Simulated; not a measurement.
CoTe, space group P6_3/mmc: magnon branches.

Level of theory: PBE with U = 3.5 eV on Co d; plane-wave spin-polarised DFT, collinear, PAW, exchange couplings from one run's states; PAW set soft_1. Settings: cutoff 420 eV, 8×8×4 k-mesh, Fermi-Dirac occupations, smearing width 0.05 eV, search for lower states off, 10×10×6 mesh for the sums, bands up to c66, PAW set soft 1, starting moments 1.4 1.4 0 0 μB. The run is spin-polarised, with a total moment of 2.32 μB a cell. The program's warnings: filled band counts differ across k points. Functional: PBE with U = 3.5 eV on Co d. The state is ferromagnetic and need not be the lowest. Couplings at constrained moments. The cell is a database entry; whether it is the phase that this substance takes at low temperature was not checked, so the results belong to this structure alone. The program's own search for lower states was off in the run that this rests on. This state has no gap, for one spin at least. Whether the real crystal is a metal was not checked: correlation or a distortion that this level or cell lacks can open a gap in such compounds, and a U can create order in a metal.

The database entry behind the starting cell differs from later determinations by our own check (0.1 to 0.3 % short, probably kX units), so it need not match the best structure at ambient conditions.

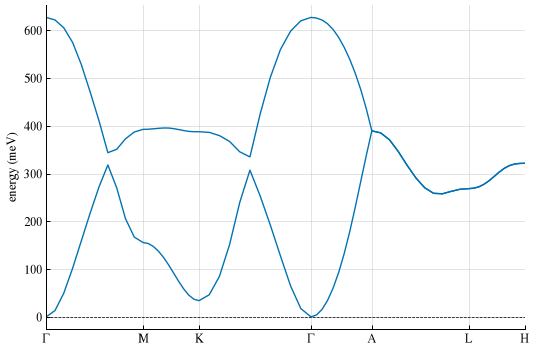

Magnon branches along the path.

**Question.** Describe the result.

Without anisotropy a common turn of all spins costs nothing, so the lowest branch starts at zero at Γ. It rises as q², as in a ferromagnet. On this path the spectrum ends at 627 meV (at Γ). No branch goes negative on this path.

Cost of the run (SCF, exchange couplings and bands, from a saved state, PBE+U, spin-polarised, CoTe, 4 atoms, k-mesh 8×8×4, cutoff 420 eV): 11 min of wall time on 4 threads of Arm Neoverse V1, shared host. The earlier runs whose files it reads are not counted.

[Hosts, paths, dates, database ids (printed as entryN), source tags and the programs' standing remarks are cut or masked in the printed files.]

[Where a cell is said to come from a database of computed structures, the database is the Materials Project.]
